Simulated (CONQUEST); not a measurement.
## Density-of-states run of Ca

- system: Ca (slab, 10 atoms in the cell)
- method: Kohn-Sham DFT of a periodic cell, PBEsol, PseudoDojo NC LDA, no spin polarisation (CONQUEST 1.3)

The structure derives from a Materials Project entry. It belongs to a series of runs on one base structure; here: the (0 0 1) slab of Ca, cut from the database cell, not relaxed.

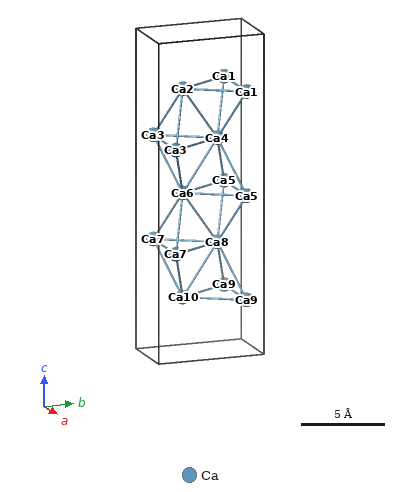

Figure 1. The structure as given in the input (ball-and-stick view of the cell of the calculation, with the vacuum cut short, seen slightly off an axis; atoms are numbered from 1 in the order of the input). An atom can appear more than once, as a periodic image.

Results in brief

- outcome: converged
- electrons treated: 100.001
- free energy: −10526.5295 eV
- Fermi energy: −3.804 eV
- gap on the k-point mesh: none (metallic)
- hardware: 1 thread of INTEL XEON PLATINUM @ 2.30GHz (Emerald Rapids), 24 GiB of memory available, shared host
- wall time: 3.6 min
- peak memory: 1.7 GiB

Remarks

Settings chosen away from the usual ones: the (0 0 1) slab of Ca, cut from the database cell, not relaxed. The settings depart from the standard set-up of this series, which can bear on the numbers. Further notes kept with the run: read_and_write: Functional in input file differs to pseudopotential but proceeding: -116133 -1012. Points of doubt noted for this run: potential of other functional; small atomic basis.

Input
```
IO.Title Ca
IO.Coordinates coords.dat
IO.FractionalAtomicCoords T
IO.Iprint 2
IO.Iprint_init 1
General.NumberOfSpecies 1
General.PseudopotentialType hamann
General.FunctionalType -116133
General.DifferentFunctional T
AtomMove.TypeOfRun static
AtomMove.FullStress T
Grid.GridCutoff 100
DM.SolutionMethod diagon
Diag.MPMesh T
Diag.GammaCentred T
Diag.MPMeshX 3
Diag.MPMeshY 2
Diag.MPMeshZ 1
Diag.kT 0.00099223
minE.SCTolerance 1e-6
SC.MaxIters 100
IO.AtomChargeOutput T
SC.KerkerPreCondition T
SC.KerkerFactor 0.3
SC.LinearMixingFactor 0.3
IO.writeDOS T
IO.write_proj_DOS T
%block ChemicalSpeciesLabel
1 40.080 Ca
%endblock
```

Launched with:
```bash
Conquest, then PostProcessCQ with the Process lines added to Conquest_input
```

The program's output
```
Simulation cell dimensions:     7.4503 a0 x    12.8331 a0 x    52.9468 a0

      Atomic coordinates (a0)
         Atom         X         Y         Z  Species
            1    0.0000   10.7232   38.7738        1
            2    3.7252    4.3066   38.7738        1
            3    0.0000    2.1099   32.6236        1
            4    3.7252    8.5265   32.6236        1
            5    0.0000   10.7232   26.4734        1
            6    3.7252    4.3066   26.4734        1
            7    0.0000    2.1099   20.3232        1
            8    3.7252    8.5265   20.3232        1
            9    0.0000   10.7232   14.1729        1
           10    3.7252    4.3066   14.1729        1

         Monkhorst-Pack mesh:   3 x   2 x   1 gamma-centred
        This calculation includes non-local pseudopotentials,
         with a maximum core radius of      9.72104605

    Job title: Ca
    Job to be run: static calculation

    Ground state search:
      Support functions represented with PAO basis
      1:1 PAO to SF mapping
      Non-spin-polarised electrons
      Solving for the K matrix using diagonalisation
      Using Fermi-Dirac smearing

    Integration grid size:     36 x   60 x  240

    Integration grid spacing:  0.207 a0 x 0.214 a0 x 0.221 a0

    Number of species:  1
    --------------------------------------------------------
    |   #  mass (au)  Charge (e)  SF Rad (a0)  NSF  Label  |
    --------------------------------------------------------
    |   1     40.080      10.000       10.148   13  Ca     |
    --------------------------------------------------------
          SCF tolerance:                 0.00000100
          SCF iterations:               100

    LibXC version:  6. 2. 2
    Using the GGA functional Perdew, Burke & Ernzerhof SOL
    Using the GGA functional Perdew, Burke & Ernzerhof SOL

           radial cut-off to be used is taken to be max PAO cut-off radius for this species:    9.721046

           greatest ang. mom. for making density from PAOs:  2
    Minimum blocs/proc is     8100. Maximum blocs/proc is     8100
    set_atom_dens: In set_atomic_density, electrons :     100.000000000000
 matrix_size & matrix_size_padH =          130         130

    Screened ion int: energy:    -283.558331987766 Ha

    new_SC_potl: Starting.  Tolerance:  0.10000E-05

    PulayMixSC: Starting Pulay mixing, A_up =  0.300 A_dn =  0.300
    PulayMixSC: Spin non-polarised calculation.
    PulayMixSC: with Kerker preconditioning, q0 =  0.300
          Harris-Foulkes Energy            :      -386.871930288941201 Ha
          GroundState Energy (E-(1/2)TS)   :      -386.872983036029950 Ha
          Free Energy (E-TS)               :      -386.874035783118757 Ha
          DFT Total Energy                 :      -386.194581260044743 Ha
          Total number of electrons        :       100.000000000003027
    PulayMixSC: Pulay iteration     1 residual:              0.66905E-03
          Harris-Foulkes Energy            :      -386.868439632104014 Ha
          GroundState Energy (E-(1/2)TS)   :      -386.869522164046941 Ha
          Free Energy (E-TS)               :      -386.870604695989869 Ha
          DFT Total Energy                 :      -386.301967105545714 Ha
          Total number of electrons        :       100.000151190877503
    PulayMixSC: Pulay iteration     2 residual:              0.58011E-03
          Harris-Foulkes Energy            :      -386.855691628321665 Ha
          GroundState Energy (E-(1/2)TS)   :      -386.856862944634372 Ha
          Free Energy (E-TS)               :      -386.858034260947022 Ha
          DFT Total Energy                 :      -386.682446263451197 Ha
          Total number of electrons        :       100.000695496204386
    PulayMixSC: Pulay iteration     3 residual:              0.32885E-03
          Harris-Foulkes Energy            :      -386.850719656192894 Ha
          GroundState Energy (E-(1/2)TS)   :      -386.851927682876919 Ha
          Free Energy (E-TS)               :      -386.853135709561002 Ha
          DFT Total Energy                 :      -386.736216814240322 Ha
          Total number of electrons        :       100.000431179915068
    PulayMixSC: Pulay iteration     4 residual:              0.23431E-03
          Harris-Foulkes Energy            :      -386.845671071344555 Ha
          GroundState Energy (E-(1/2)TS)   :      -386.846754853743164 Ha
          Free Energy (E-TS)               :      -386.847838636141717 Ha
          DFT Total Energy                 :      -386.812875999825337 Ha
          Total number of electrons        :       100.000370782716175
    PulayMixSC: Pulay iteration     5 residual:              0.16155E-03
          Harris-Foulkes Energy            :      -386.844120284967289 Ha
          GroundState Energy (E-(1/2)TS)   :      -386.845216645874245 Ha
          Free Energy (E-TS)               :      -386.846313006781202 Ha
          DFT Total Energy                 :      -386.816408239864018 Ha
          Total number of electrons        :       100.000596245898336
    PulayMixSC: Pulay iteration     6 residual:              0.10929E-03
          Harris-Foulkes Energy            :      -386.843302475036808 Ha
          GroundState Energy (E-(1/2)TS)   :      -386.844375117761388 Ha
          Free Energy (E-TS)               :      -386.845447760485968 Ha
          DFT Total Energy                 :      -386.823291606025066 Ha
          Total number of electrons        :       100.000613373757446
    PulayMixSC: Pulay iteration     7 residual:              0.97540E-04
          Harris-Foulkes Energy            :      -386.842299020827852 Ha
          GroundState Energy (E-(1/2)TS)   :      -386.843351349028410 Ha
          Free Energy (E-TS)               :      -386.844403677228911 Ha
          DFT Total Energy                 :      -386.829872397525946 Ha
          Total number of electrons        :       100.000468799782837
    PulayMixSC: Pulay iteration     8 residual:              0.71069E-04
          Harris-Foulkes Energy            :      -386.841867827457236 Ha
          GroundState Energy (E-(1/2)TS)   :      -386.842916546519632 Ha
          Free Energy (E-TS)               :      -386.843965265582085 Ha
          DFT Total Energy                 :      -386.831531424596164 Ha
          Total number of electrons        :       100.000443538007858
    PulayMixSC: Pulay iteration     9 residual:              0.65164E-04
          Harris-Foulkes Energy            :      -386.841536724704440 Ha
          GroundState Energy (E-(1/2)TS)   :      -386.842593359607235 Ha
          Free Energy (E-TS)               :      -386.843649994510031 Ha
          DFT Total Energy                 :      -386.831545853337957 Ha
          Total number of electrons        :       100.000481230467386
    PulayMixSC: Pulay iteration    10 residual:              0.57262E-04
          Harris-Foulkes Energy            :      -386.841257637536160 Ha
          GroundState Energy (E-(1/2)TS)   :      -386.842298949840938 Ha
          Free Energy (E-TS)               :      -386.843340262145716 Ha
          DFT Total Energy                 :      -386.834890739160301 Ha
          Total number of electrons        :       100.000514098626965
[... 39 further cycles ...]
    PulayMixSC: Pulay iteration    50 residual:              0.37238E-05
          Harris-Foulkes Energy            :      -386.840714642737453 Ha
          GroundState Energy (E-(1/2)TS)   :      -386.841750158994785 Ha
          Free Energy (E-TS)               :      -386.842785675252173 Ha
          DFT Total Energy                 :      -386.840761927240692 Ha
          Total number of electrons        :       100.000513068681485
    PulayMixSC: Pulay iteration    51 residual:              0.34528E-05
          Harris-Foulkes Energy            :      -386.840719702117042 Ha
          GroundState Energy (E-(1/2)TS)   :      -386.841755243474324 Ha
          Free Energy (E-TS)               :      -386.842790784831550 Ha
          DFT Total Energy                 :      -386.840765651470974 Ha
          Total number of electrons        :       100.000517408833005
    PulayMixSC: Pulay iteration    52 residual:              0.31451E-05
          Harris-Foulkes Energy            :      -386.840735720346913 Ha
          GroundState Energy (E-(1/2)TS)   :      -386.841772243059097 Ha
          Free Energy (E-TS)               :      -386.842808765771224 Ha
          DFT Total Energy                 :      -386.840767310930005 Ha
          Total number of electrons        :       100.000545689977130
    PulayMixSC: Pulay iteration    53 residual:              0.20685E-05
          Harris-Foulkes Energy            :      -386.840736797944373 Ha
          GroundState Energy (E-(1/2)TS)   :      -386.841773461975038 Ha
          Free Energy (E-TS)               :      -386.842810126005759 Ha
          DFT Total Energy                 :      -386.840767008796092 Ha
          Total number of electrons        :       100.000537727063801
    PulayMixSC: Pulay iteration    54 residual:              0.19540E-05
          Harris-Foulkes Energy            :      -386.840738077578862 Ha
          GroundState Energy (E-(1/2)TS)   :      -386.841774958300959 Ha
          Free Energy (E-TS)               :      -386.842811839023057 Ha
          DFT Total Energy                 :      -386.840766731781230 Ha
          Total number of electrons        :       100.000524455206943
    PulayMixSC: Pulay iteration    55 residual:              0.18076E-05
          Harris-Foulkes Energy            :      -386.840741832955473 Ha
          GroundState Energy (E-(1/2)TS)   :      -386.841779305210935 Ha
          Free Energy (E-TS)               :      -386.842816777466396 Ha
          DFT Total Energy                 :      -386.840765592216997 Ha
          Total number of electrons        :       100.000538984084514
    PulayMixSC: Pulay iteration    56 residual:              0.13977E-05
          Harris-Foulkes Energy            :      -386.840743468059713 Ha
          GroundState Energy (E-(1/2)TS)   :      -386.841781053809655 Ha
          Free Energy (E-TS)               :      -386.842818639559539 Ha
          DFT Total Energy                 :      -386.840765498842984 Ha
          Total number of electrons        :       100.000537692961018
    PulayMixSC: Pulay iteration    57 residual:              0.13127E-05
          Harris-Foulkes Energy            :      -386.840745140820900 Ha
          GroundState Energy (E-(1/2)TS)   :      -386.841782786974193 Ha
          Free Energy (E-TS)               :      -386.842820433127429 Ha
          DFT Total Energy                 :      -386.840765163919230 Ha
          Total number of electrons        :       100.000534547809750
    PulayMixSC: Pulay iteration    58 residual:              0.12291E-05
          Harris-Foulkes Energy            :      -386.840750615853267 Ha
          GroundState Energy (E-(1/2)TS)   :      -386.841788204171166 Ha
          Free Energy (E-TS)               :      -386.842825792489009 Ha
          DFT Total Energy                 :      -386.840765868609424 Ha
          Total number of electrons        :       100.000525410055772
    PulayMixSC: Pulay iteration    59 residual:              0.99128E-06
    PulayMixSC: Reached SCF tolerance of  0.99128E-06 after     59 iterations
      | Number of electrons      =       100.000525
      |* band energy as 2Tr[K.H] =       -97.155196813549779 Ha
      |  screened ion-ion energy =      -283.558331987766337 Ha
      |  Ha correction           =        -2.194335338581136 Ha
      |  XC correction           =        -3.933017886124007 Ha
      | GS Energy as E-(1/2)TS   =      -386.841788204171166 Ha
      | Free Energy as E-TS      =      -386.842825792489009 Ha
      |* Harris-Foulkes energy   =      -386.840750615853267 Ha
      |* DFT total energy        =      -386.840765868609424 Ha
      |  estimated accuracy      =         0.000015252756157 Ha
    get_E_and_F: Change in energy during last step of electronic optimisation: -0.54750E-05

    BIBLIOGRAPHY: Please consider citing the following references in the conquest.bib file

    CONQUEST:         Bowler2002pt, Miyazaki2004, Nakata2020
    Basis:            Bowler2019
    DM:               Bowler:2006xr
    Pseudopotentials: Hamann2013, Bowler2019
    XC references from LibXC:

    Warnings written to file Conquest_warnings; please check
```

File coords.dat
```
    7.4503434932     0.0000000000     0.0000000000
    0.0000000000    12.8330929981     0.0000000000
    0.0000000000     0.0000000000    52.9467688758
10
  0.0000000000   0.8355866000   0.7323170760 1 T T T
  0.5000000000   0.3355866000   0.7323170760 1 T T T
  0.0000000000   0.1644134000   0.6161585380 1 T T T
  0.5000000000   0.6644134000   0.6161585380 1 T T T
  0.0000000000   0.8355866000   0.5000000000 1 T T T
  0.5000000000   0.3355866000   0.5000000000 1 T T T
  0.0000000000   0.1644134000   0.3838414620 1 T T T
  0.5000000000   0.6644134000   0.3838414620 1 T T T
  0.0000000000   0.8355866000   0.2676829240 1 T T T
  0.5000000000   0.3355866000   0.2676829240 1 T T T
```

File PostProcessCQ.log
```
CONQUEST charge density conversion and STM image simulation

D. R. Bowler (UCL) and A. Nakata (NIMS)

  Creating projected density of states (pDOS); also generating DOS

  Calculating density of states (DOS)
    Reading k-points from eigenvalues file, not setting from input file
    Fermi level:     -0.13978 Ha   (=    -3.804 eV)
  Reading bands between   -0.100E+13Ha and    0.100E+13Ha
  Bands     1 to   130 were written out by CONQUEST
  DOS lower limit set by user:     -0.58980 Ha
  DOS upper limit set by user:      0.21020 Ha
  Sigma set by user:     0.003000 Ha
  Dividing DOS into   301 bins of width     0.002747 Ha
 iDOS_low is    40.000000004000093
  DOS between      -0.602 Ha and Ef integrates to       20.000 electrons
  DOS between      -0.602 Ha and       0.222 Ha integrates to      167.590 electrons

  Calculating projected density of states (DOS)
    Resolving in l
    Producing pDOS for all atoms in cell
  Opening block file: hilbert_make_blk.dat
  Original run on        1 processors
  Results of integrating pDOS between      -0.602 and       0.222 Ha (electrons per atom).
       Atom       Total        l=0        l=1        l=2
          1       2.017      0.845      0.709      0.464
          2       2.017      0.845      0.709      0.464
          3       1.977      0.742      0.731      0.504
          4       1.977      0.742      0.731      0.504
          5       2.012      0.750      0.747      0.516
          6       2.012      0.750      0.747      0.516
          7       1.977      0.742      0.731      0.504
          8       1.977      0.742      0.731      0.504
          9       2.017      0.845      0.709      0.464
         10       2.017      0.845      0.709      0.464
  Integrated pDOS:      20.000 electrons
```

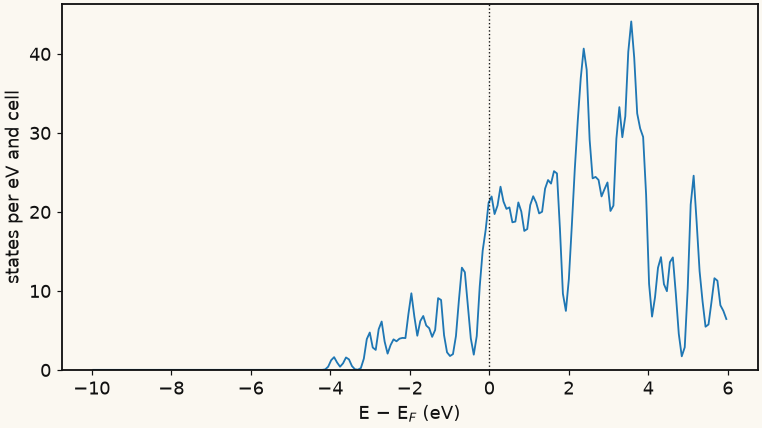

Figure 2. Density of states from the levels on the mesh of the run, whose fine structure reflects that mesh, with energies from the Fermi level of the run. At the top of the window the curve may fall because the computed bands end.
